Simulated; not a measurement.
Input file:

```
crystal:
  lattice:
    - [3.1181082254, 0.0, 0.0]
    - [-1.5590541127, 2.7003609349, 0.0]
    - [0.0, 0.0, 13.860745]
  atoms:
    - { symbol: Ti, position: [0.0, 0.0, 0.41481] }
    - { symbol: Al, position: [0.0, 0.0, 0.749751] }
    - { symbol: Al, position: [0.66666667, 0.33333333, 0.251563] }
    - { symbol: Nb, position: [0.66666667, 0.33333333, 0.587891] }
    - { symbol: Nb, position: [0.66666667, 0.33333333, 0.910512] }
    - { symbol: Nb, position: [0.0, 0.0, 0.08966] }
    - { symbol: C, position: [0.33333333, 0.66666667, 0.495662] }
    - { symbol: C, position: [0.33333333, 0.66666667, 0.000152] }
basis:
  ecutwfc: 500
  fft_grid_basis: typed
kpoints:
  mp_grid: { grid: [12, 12, 4] }
hamiltonian:
  xc: pbe
scf:
  occupations: { method: gaussian, width: 0.05 }
output:
  forces: true
  stress: true
  eigenvalues: true
  bader: true
  write_density: true
  volumetric_format: npy
  elf: true
```

Command:

```sh
dft run input.yaml --threads 2 --pin off --max-ram 4096MiB --backend cpu --events-out ev --progress --plain --runs-dir out
```

The picture shows the conventional cell (a = 3.12 Å, b = 3.12 Å, c = 13.86 Å, α = 90.00°, β = 90.00°, γ = 120.00°).

Space group P3m1. The cell comes from a database of computed structures, not from a measurement.

The calculation used DFT PBE, scalar-relativistic, plane waves, PAW.

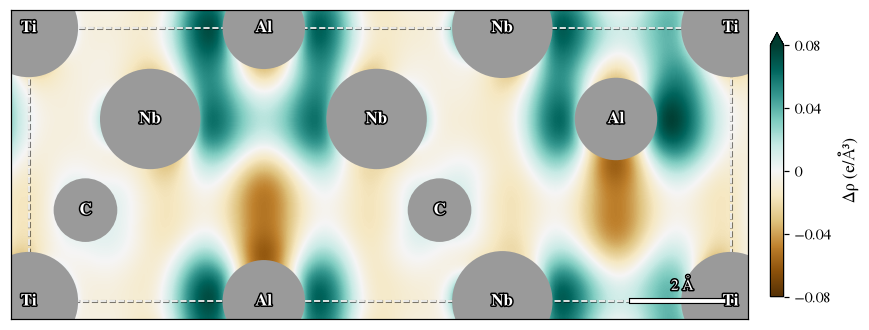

TiNb$_{3}$Al$_{2}$C$_{2}$. Density of the crystal less the densities of its Al sublattice and of the rest (Ti, Nb and C), each computed alone with the atoms in place (the rest with spin, the Al sublattice without): a map on the (110) plane of the conventional cell, with grey discs over the atomic cores. Cores are masked to 1.0 Å (Ti), 0.8 Å (Al), 1.0 Å (Nb) and 0.6 Å (C).

In a PAW calculation such maps are meaningful between the atoms, not at the nuclei.

**What does the difference density show?**

Over the whole cell, outside the masked cores, the largest gain, 0.08 e/Å³, lies 1.2 Å from an aluminium nucleus, and the largest loss, 0.06 e/Å³, lies 0.9 Å from an aluminium nucleus.
- About 0.5 e is rearranged for each Al atom.
- By Bader's partition Al carries −0.35 e, so it takes electrons from the rest.

**What is E(crystal) − E(Al sublattice) − E(rest) for each Al atom?**

E(crystal) − E(Al sublattice) − E(rest) is −3.9 eV for each Al atom (negative: bound). The references are the frozen sublattices, not the elements, so this isn't a formation energy. A moment in a sublattice run without spin would make it less negative.

Run times: 81 s (whole crystal), 2.2 min (the rest) and 8.9 s (sublattice Al), on 2 threads of Intel(R) Xeon(R) Platinum 8259CL CPU @ 2.50GHz (Skylake/Cascade Lake), on a shared host.
